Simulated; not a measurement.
## Single-point calculation of Cu6O7

Cu6O7 (slab, 13 atoms in the cell), computed with DFT, PBEsol, plane waves, PAW, no spin polarisation.

The structure derives from an entry of the Crystallography Open Database. Figures and captions count atoms from 1; the log counts them from 0 in places.

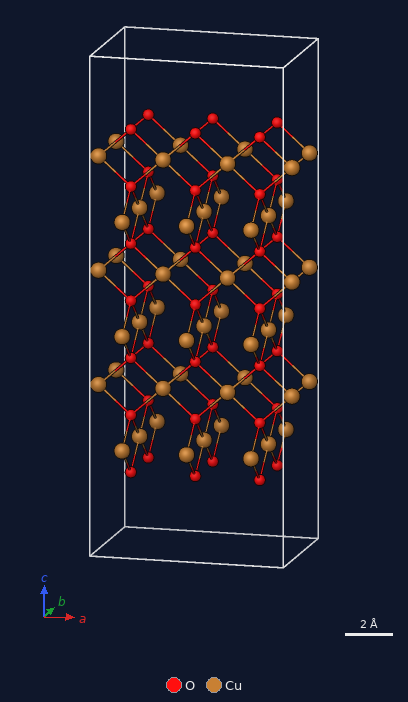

Figure 1. The structure as given in the input (ball-and-stick view of the 3 × 2 repeat of the cell, with the vacuum cut short, seen slightly off an axis). An atom can appear more than once, as a periodic image.

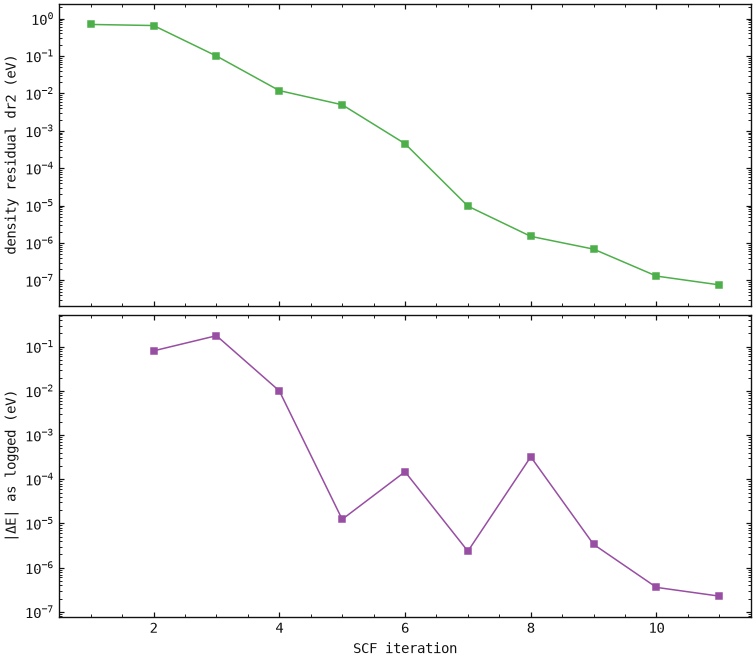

Figure 2. Convergence of the self-consistent field: density residual dr2 and size of the energy change against the SCF iteration. The residual falls at every step.

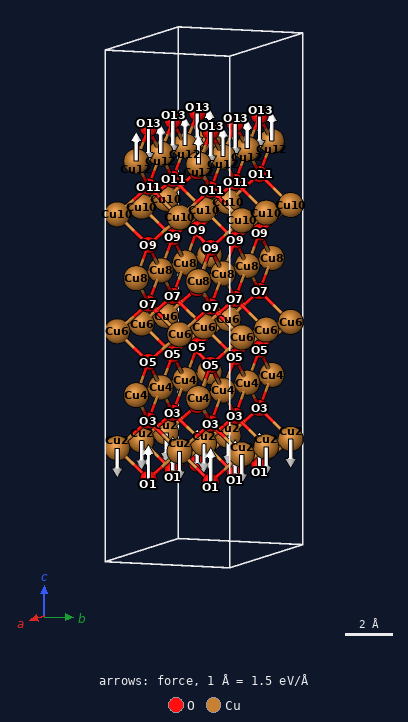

Figure 3. Forces on the atoms as white arrows (ball-and-stick view of the 3 × 2 repeat of the cell, with the vacuum cut short, seen slightly off an axis; atoms are numbered from 1 in the order of the input); the smallest are left out. The largest act on O1, O13 (2.31 eV/Å); Cu2, Cu12 (1.99 eV/Å). The geometry is not a stationary point of this energy.

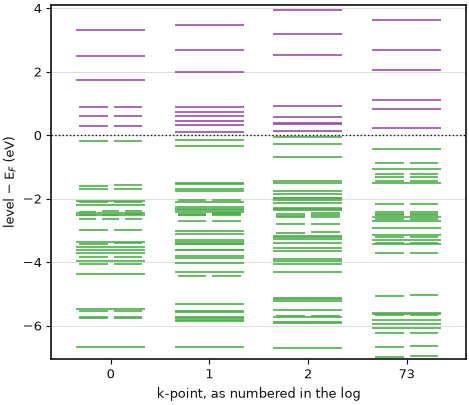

Figure 4. Kohn–Sham levels near the Fermi level (dotted) at the few k-points that the log prints; levels within 0.02 eV of each other stand side by side. The system is metallic on the full mesh.

The input that produced these results follows, with the program's output.

Input
```yaml
crystal:
  lattice:
    - [2.8941129286, 0.0, 0.0]
    - [0.0116739331, 2.8940893841, 0.0]
    - [0.0, 0.0, 30.2760728166]
  atoms:
    - { symbol: O, position: [0.5000183007, 0.5000980505, 0.2477203713] }
    - { symbol: Cu, position: [0.5001163512, 0.0001163512, 0.2897669761] }
    - { symbol: O, position: [0.5002144017, 0.5001346518, 0.3318135809] }
    - { symbol: Cu, position: [0.0002327024, 0.5002327024, 0.3738601857] }
    - { symbol: O, position: [0.500251003, 0.5003307529, 0.4159067904] }
    - { symbol: Cu, position: [0.5003490536, 0.0003490536, 0.4579533952] }
    - { symbol: O, position: [0.5004471041, 0.5003673542, 0.5] }
    - { symbol: Cu, position: [0.0004654048, 0.5004654048, 0.5420466048] }
    - { symbol: O, position: [0.5004837054, 0.5005634553, 0.5840932096] }
    - { symbol: Cu, position: [0.5005817559, 0.0005817559, 0.6261398143] }
    - { symbol: O, position: [0.5006798065, 0.5006000566, 0.6681864191] }
    - { symbol: Cu, position: [0.0006981071, 0.5006981071, 0.7102330239] }
    - { symbol: O, position: [0.5007164078, 0.5007961577, 0.7522796287] }
basis:
  ecutwfc: 420
kpoints:
  mp_grid: { grid: [12, 12, 1] }
hamiltonian:
  xc: pbesol
scf:
  occupations: { method: gaussian, width: 0.1 }
  algorithm: density_mixing
output:
  forces: true
  eigenvalues: true
  stress: true
efield:
  axis: 3
  dipole_correction: true
  ramp_width: 0.04
```

Run as:
```bash
dft run input.yaml --threads 2 --pin off --max-ram 5120MiB --backend cpu --events-out ev --progress --plain --runs-dir out
```

The program's output
```
Engine: dft, aarch64-unknown-linux-gnu
Pseudopotentials: kind: paw
Pseudopotential: O, paw, valence charge 6, recommended cutoff 420 eV (normal), O.paw
Pseudopotential: Cu, paw, valence charge 19, recommended cutoff 420 eV (normal), Cu.paw
Functional definition: PBEsol
  exchange = pbesol_x
  correlation = pbesol_c
Crystal: 13 atoms, lattice volume = 253.587 Å³
Basis set: ecut = 420 eV, 4925 PW (Γ), exchange–correlation on 40×40×432 points (8 copies of the dense FFT grid, shifted against one another)
Bands: 94, of which v1, the nominal top of the filled ones, is band 78 counted from 1 (77 counted from 0)
Symmetry: 1 space group operations
k-points: 74 of 144 (time reversal used)
Non-local potential: O, projectors of the file, l = 0: 2, l = 1: 2, l = 2: 1
Non-local potential: Cu, projectors of the file, l = 0: 3, l = 1: 2, l = 2: 3, l = 3: 1
PAW form: soft (Blöchl's): semilocal exchange-correlation on the pseudo side does not see the compensation charge
PAW frozen core: O, regenerated for the run's functional, and the local potential with it (the file was generated under x = pbe(κ = 0.804, μ = 0.2195149727645171), c = pbe(β = 0.06672455060314922))
PAW frozen core: Cu, regenerated for the run's functional, and the local potential with it (the file was generated under x = pbe(κ = 0.804, μ = 0.2195149727645171), c = pbe(β = 0.06672455060314922))
PAW one-centre angular grid: O, 110 points (default); XC on 64 Gauss nodes
PAW one-centre angular grid: Cu, 590 points (default); XC on 64 Gauss nodes
Initial density: superposition of atomic densities (neutral atoms: chi_scale 0, normalization atom), corrected by the library's trained network
Initial wavefunctions: pseudopotential atomic-orbital guess
Functional: x = pbesol(κ = 0.804, μ = 0.12345679012345678), c = pbesol(β = 0.046)
SCF iter   1: F=—  HF=-43446.004185 eV  |F-HF|=—  |Δ(HF+E_count)|=         —  Δρ=1.52e-2  dr2=6.98e-1  ethr=1.77e-3  p=-0.000 e·Å  D=-3.10e-13 V/Å  ΔV_dip=0.00 eV  dr2_dipole=1.59e-8  V_vac-E_F(+/−)=8.45/8.45 eV  ⟨swp⟩=7.0  Hψ=29756  notcnv=0  defer=289
efield: sawtooth ramp at fractional position 0.9800 (placed from the atoms, in the widest stretch of the axis that holds none; the zero of the levels goes with the place), width 0.0400; the density the first Hamiltonian is built on has a dipole p = -0.000 e·Å; the dipole correction subtracts the counter field D = -3.10e-13 V/Å, which shifts the + side's vacuum level by +0.00 eV against the − side's; the planar-averaged density in the ramp window peaks in size at 1.7e-5 e/Å³
preconditioner: auto → LDOS  [metal: Δε(μ)=0.004 eV  Ē_g=10.887 eV  σ=0.100 eV  W_gap=0.02  n_scr=76 (ndim 8)  ℏωp=24.2 eV  f_vac=0.441  D(μ)=6.70/eV (n_scr^D=32)  β→1.0]
SCF iter   2: F=—  HF=-43446.084685 eV  |F-HF|=—  |Δ(HF+E_count)|=   8.05e-2  Δρ=2.06e-2  dr2=6.53e-1  ethr=4.47e-4  p=-0.000 e·Å  D=-1.49e-5 V/Å  ΔV_dip=0.00 eV  dr2_dipole=3.01e-7  V_vac-E_F(+/−)=8.47/8.47 eV  ⟨swp⟩=2.2  Hψ=13758  notcnv=0  defer=463
SCF iter   3: F=—  HF=-43445.907864 eV  |F-HF|=—  |Δ(HF+E_count)|=   1.77e-1  Δρ=5.73e-3  dr2=1.00e-1  ethr=4.19e-4  p=-0.000 e·Å  D=-6.14e-6 V/Å  ΔV_dip=0.00 eV  dr2_dipole=3.38e-8  V_vac-E_F(+/−)=8.44/8.44 eV  ⟨swp⟩=2.0  Hψ=10550  notcnv=0  defer=463
SCF iter   4: F=—  HF=-43445.897819 eV  |F-HF|=—  |Δ(HF+E_count)|=   1.00e-2  Δρ=2.28e-3  dr2=1.19e-2  ethr=6.43e-5  p=-0.000 e·Å  D=-4.57e-6 V/Å  ΔV_dip=0.00 eV  dr2_dipole=1.19e-7  V_vac-E_F(+/−)=8.44/8.44 eV  ⟨swp⟩=2.6  Hψ=10657  notcnv=0  defer=463
SCF iter   5: F=—  HF=-43445.897832 eV  |F-HF|=—  |Δ(HF+E_count)|=   1.24e-5  Δρ=1.13e-3  dr2=4.98e-3  ethr=7.65e-6  p=-0.000 e·Å  D=-8.17e-7 V/Å  ΔV_dip=0.00 eV  dr2_dipole=1.96e-7  V_vac-E_F(+/−)=8.44/8.44 eV  ⟨swp⟩=1.3  Hψ=7563  notcnv=0  defer=463
SCF iter   6: F=—  HF=-43445.897684 eV  |F-HF|=—  |Δ(HF+E_count)|=   1.48e-4  Δρ=3.11e-4  dr2=4.53e-4  ethr=3.19e-6  p=-0.000 e·Å  D=-4.84e-7 V/Å  ΔV_dip=0.00 eV  dr2_dipole=3.69e-7  V_vac-E_F(+/−)=8.44/8.44 eV  ⟨swp⟩=1.1  Hψ=7045  notcnv=0  defer=463
SCF iter   7: F=—  HF=-43445.897682 eV  |F-HF|=—  |Δ(HF+E_count)|=   2.36e-6  Δρ=6.59e-5  dr2=9.70e-6  ethr=2.90e-7  p=-0.000 e·Å  D=-6.40e-7 V/Å  ΔV_dip=0.00 eV  dr2_dipole=3.51e-8  V_vac-E_F(+/−)=8.44/8.44 eV  ⟨swp⟩=2.0  Hψ=9136  notcnv=0  defer=463
SCF iter   8: F=—  HF=-43445.897360 eV  |F-HF|=—  |Δ(HF+E_count)|=   3.22e-4  Δρ=2.64e-5  dr2=1.51e-6  ethr=6.22e-9  p=-0.000 e·Å  D=-2.28e-7 V/Å  ΔV_dip=0.00 eV  dr2_dipole=3.50e-11  V_vac-E_F(+/−)=8.44/8.44 eV  ⟨swp⟩=2.4  Hψ=12542  notcnv=0  defer=463
SCF iter   9: F=—  HF=-43445.897364 eV  |F-HF|=—  |Δ(HF+E_count)|=   3.36e-6  Δρ=1.74e-5  dr2=6.88e-7  ethr=9.65e-10  p=-0.000 e·Å  D=-7.23e-8 V/Å  ΔV_dip=0.00 eV  dr2_dipole=1.26e-10  V_vac-E_F(+/−)=8.44/8.44 eV  ⟨swp⟩=2.2  Hψ=11343  notcnv=0  defer=463
SCF iter  10: F=—  HF=-43445.897364 eV  |F-HF|=—  |Δ(HF+E_count)|=   3.58e-7  Δρ=6.93e-6  dr2=1.31e-7  ethr=4.41e-10  p=-0.000 e·Å  D=-2.25e-8 V/Å  ΔV_dip=0.00 eV  dr2_dipole=3.39e-10  V_vac-E_F(+/−)=8.44/8.44 eV  ⟨swp⟩=2.0  Hψ=8886  notcnv=0  defer=463
SCF iter  11: F=-43445.897364 eV  HF=-43445.897364 eV  |F-HF|=2.39e-9  |Δ(HF+E_count)|=   2.27e-7  Δρ=4.06e-6  dr2=7.62e-8  ethr=6.41e-11  p=-0.000 e·Å  D=-7.37e-10 V/Å  ΔV_dip=0.00 eV  dr2_dipole=3.24e-12  V_vac-E_F(+/−)=8.44/8.44 eV  ⟨swp⟩=14.6  Hψ=32736  notcnv=0
SCF 1 converged in 11 iterations: F = -43445.897364 eV  dr2 = 7.62e-8
  greatest PAW one-centre occupation: 1.000 electrons in one spin orbital (limit 2), on the Cu atom at site 9 (counted from 0), in its partial waves of l = 0
SCF converged after 11 iterations
Free energy (F): -43445.897364 eV
Harris-Foulkes:  -43445.897364 eV  (|F-HF|=2.39e-9)
Internal energy: -43445.859166 eV  (E = F + TS)
E sigma→0 (E₀):  -43445.878265 eV
Entropy (-TS):   -0.038198 eV (-2.938 meV/atom)
Fermi energy:    1.884335 eV
Dipole field:    D = 0.000002 V/Å  (p = 0.000003 e·Å, saw-weighted, corrected)
Work function:   Φ+ = 8.4398 eV   Φ− = 8.4399 eV
Levels:          The Fermi level and band energies are counted from a zero that moves with the ramp; work functions are not
--- Per-component energies (eV) ---
  E_band       = -4164.422289
  E_kinetic    = 2985.438376
  E_local      = -332300.839545  (includes V_loc(G=0)·N_el)
  E_nonlocal   = 2674.177557
  E_hartree    = 163350.222704
  E_xc         = -1031.244249
  E_vxc        = -1329.674920  (∫ρ·V_xc dr)
  E_paw        = -10795.658827  (= ΣΔE_a)
  E_vpaw       = -2894.130858  (= ΣTr[D̂ρ^β])
  E_aug_tail   = 0.018597  (compensation charges beyond the density's cutoff)
  E_efield     = 0.000000  (sawtooth field / dipole correction)
  E_vefield    = 0.000000  (∫n·V_field dr)
  E_ewald      = 131670.541993
  E_core_change = 1.484229  (= ΣΔE_core)
  E_smearing   = -0.038198  (= −TS)
  E_closure    = 0.000000  (closes the sum)
  Σ components = -43445.897364   (vs F -43445.897364, Δ=0.00e0)
--- Forces (eV/Å), atoms counted from 1 ---
  atom   1  O      0.00032561     0.00021699     2.31127297
  atom   2  Cu    -0.00011323     0.00012209    -1.99065339
  atom   3  O     -0.00002472    -0.00023294    -0.27795623
  atom   4  Cu     0.00004601    -0.00008450    -0.06832535
  atom   5  O     -0.00018028     0.00021688     0.08742843
  atom   6  Cu     0.00001856    -0.00001804    -0.09936839
  atom   7  O      0.00014884    -0.00014945     0.00000027
  atom   8  Cu     0.00001798    -0.00001863     0.09936796
  atom   9  O     -0.00021616     0.00018113    -0.08742866
  atom  10  Cu     0.00008432    -0.00004635     0.06832544
  atom  11  O      0.00023306     0.00002378     0.27795665
  atom  12  Cu    -0.00012160     0.00011375     1.99065301
  atom  13  O     -0.00021826    -0.00032468    -2.31127389
  max |Σ_I F_I| component: 1.17e-6 eV/Å
--- Stress (GPa, compression-positive) ---
       -2.912456      -0.023953      -0.001797
       -0.023953      -2.912259      -0.001789
       -0.001797      -0.001789      -4.299285
  P = ⅓ Tr σ = -3.3747 GPa (-33.747 kbar)
--- Band table (eV; the first three rows and the last of 74) ---
  k-point 0: bands = ["-110.9060", "-110.9060", "-110.6750", "-110.6748", "-110.6233", "-110.6233", "-68.6416", "-68.6416", "-68.5962", "-68.5962", "-68.3251", "-68.3251", "-68.2882", "-68.2848", "-68.2746", "-68.2746", "-68.2193", "-68.2193", "-67.9794", "-67.9793", "-67.9632", "-67.9632", "-67.9455", "-67.9455", "-18.1931", "-17.9630", "-17.6542", "-17.2647", "-16.9566", "-15.0868", "-15.0863", "-6.4909", "-5.7743", "-4.7691", "-3.8846", "-3.8783", "-3.8340", "-3.8320", "-3.6621", "-3.6620", "-3.5969", "-2.5002", "-2.1627", "-2.1625", "-2.0893", "-1.9602", "-1.9601", "-1.8144", "-1.7185", "-1.6389", "-1.5329", "-1.5163", "-1.4916", "-1.1002", "-1.1002", "-0.7458", "-0.7458", "-0.7384", "-0.6374", "-0.6148", "-0.6115", "-0.5987", "-0.5621", "-0.5213", "-0.5128", "-0.5067", "-0.3255", "-0.2212", "-0.2178", "-0.1906", "0.2006", "0.2029", "0.2861", "0.3030", "1.6936", "1.6950", "2.1844", "2.1864", "2.4852", "2.4879", "2.7861", "2.7873", "3.6334", "4.3723", "5.1844", "6.0220", "6.9210", "8.2649", "8.7106", "10.0882", "10.1639", "10.7832", "11.0691", "12.2165"]
  k-point 1: bands = ["-110.9059", "-110.9059", "-110.6750", "-110.6748", "-110.6233", "-110.6233", "-68.6425", "-68.6415", "-68.5961", "-68.5961", "-68.3261", "-68.3250", "-68.2881", "-68.2847", "-68.2755", "-68.2745", "-68.2192", "-68.2192", "-67.9801", "-67.9793", "-67.9639", "-67.9631", "-67.9463", "-67.9455", "-18.1536", "-17.9270", "-17.6239", "-17.2415", "-16.9411", "-15.0663", "-15.0640", "-6.4298", "-5.7335", "-4.7786", "-3.9567", "-3.9271", "-3.8698", "-3.8261", "-3.6926", "-3.6548", "-3.4387", "-2.5545", "-2.5351", "-2.4373", "-2.1357", "-1.9765", "-1.9295", "-1.7417", "-1.7174", "-1.5533", "-1.5277", "-1.4618", "-1.4216", "-1.2258", "-1.1287", "-0.8252", "-0.8210", "-0.6360", "-0.6235", "-0.6136", "-0.6031", "-0.5831", "-0.5683", "-0.5445", "-0.4741", "-0.4278", "-0.3904", "-0.2034", "-0.1655", "-0.1456", "0.1254", "0.1846", "0.3381", "0.3920", "1.5421", "1.7337", "1.9891", "2.2018", "2.3364", "2.4786", "2.6075", "2.7897", "3.8624", "4.5804", "5.3718", "6.1900", "7.0743", "8.3017", "8.9112", "10.1152", "10.2659", "10.8596", "11.1478", "12.2654"]
  k-point 2: bands = ["-110.9058", "-110.9058", "-110.6748", "-110.6746", "-110.6232", "-110.6231", "-68.6451", "-68.6414", "-68.5960", "-68.5958", "-68.3288", "-68.3249", "-68.2877", "-68.2847", "-68.2782", "-68.2744", "-68.2191", "-68.2189", "-67.9823", "-67.9791", "-67.9660", "-67.9629", "-67.9485", "-67.9453", "-18.0432", "-17.8278", "-17.5406", "-17.1758", "-16.8979", "-15.0091", "-15.0017", "-6.2588", "-5.6275", "-4.8162", "-4.0440", "-4.0127", "-3.8485", "-3.8009", "-3.7938", "-3.6332", "-3.3355", "-3.2740", "-3.2440", "-2.4358", "-2.1557", "-2.0621", "-2.0229", "-1.7724", "-1.6609", "-1.5125", "-1.3726", "-1.3355", "-1.2907", "-1.1873", "-1.1774", "-0.9184", "-0.9040", "-0.6889", "-0.6802", "-0.6437", "-0.6273", "-0.5902", "-0.5717", "-0.4541", "-0.4271", "-0.3974", "-0.2409", "-0.1652", "-0.1019", "-0.0793", "0.0334", "0.1285", "0.3826", "0.4414", "1.2075", "1.5988", "1.8357", "2.0253", "2.2507", "2.2721", "2.4580", "2.8008", "4.4235", "5.0863", "5.8159", "6.5665", "7.3637", "8.1839", "9.4476", "10.3099", "10.5553", "11.1274", "11.3883", "12.4152"]
  k-point 73: bands = ["-110.9046", "-110.9046", "-110.6735", "-110.6735", "-110.6219", "-110.6219", "-68.6547", "-68.6547", "-68.5937", "-68.5937", "-68.3397", "-68.3380", "-68.2883", "-68.2883", "-68.2839", "-68.2838", "-68.2167", "-68.2167", "-67.9905", "-67.9896", "-67.9734", "-67.9734", "-67.9562", "-67.9562", "-16.9758", "-16.8790", "-16.7785", "-16.6360", "-16.5517", "-14.4404", "-14.4404", "-5.0880", "-5.0693", "-4.7852", "-4.7670", "-4.3511", "-4.3341", "-4.1959", "-4.0672", "-3.9266", "-3.7711", "-3.7615", "-3.7452", "-3.6986", "-3.1728", "-3.1553", "-1.8370", "-1.8367", "-1.5360", "-1.4984", "-1.4956", "-1.4105", "-1.3175", "-1.3174", "-1.2527", "-1.0462", "-0.8199", "-0.7601", "-0.7601", "-0.6810", "-0.6368", "-0.6341", "-0.5877", "-0.5869", "-0.5414", "-0.5413", "-0.2683", "-0.2680", "0.3884", "0.4511", "0.4523", "0.5672", "0.5695", "0.6612", "0.6613", "0.8373", "1.0066", "1.0066", "1.4512", "2.1203", "2.7094", "2.9913", "3.9261", "4.5790", "5.5138", "6.6259", "7.7560", "8.6294", "11.8982", "11.9716", "12.2980", "12.3625", "12.8223", "12.8664"]
```

Results in brief

| quantity | value |
| --- | --- |
| outcome | converged |
| electrons treated | 156 |
| free energy | −43445.8974 eV |
| Fermi energy | 1.884 eV |
| gap on the k-point mesh | none (metallic) |
| largest force (length of the vector) | 2.311 eV/Å |
| hardware | 2 threads of Arm Neoverse V2, 24 GiB of memory available, shared host |
| wall time | 1.8 min (CPU time 3.6 min) |
| peak memory | 1.3 GiB |

Settings chosen away from the usual ones: scf.algorithm set to density_mixing. The run has no spin polarisation, so a magnetic state may lie lower.
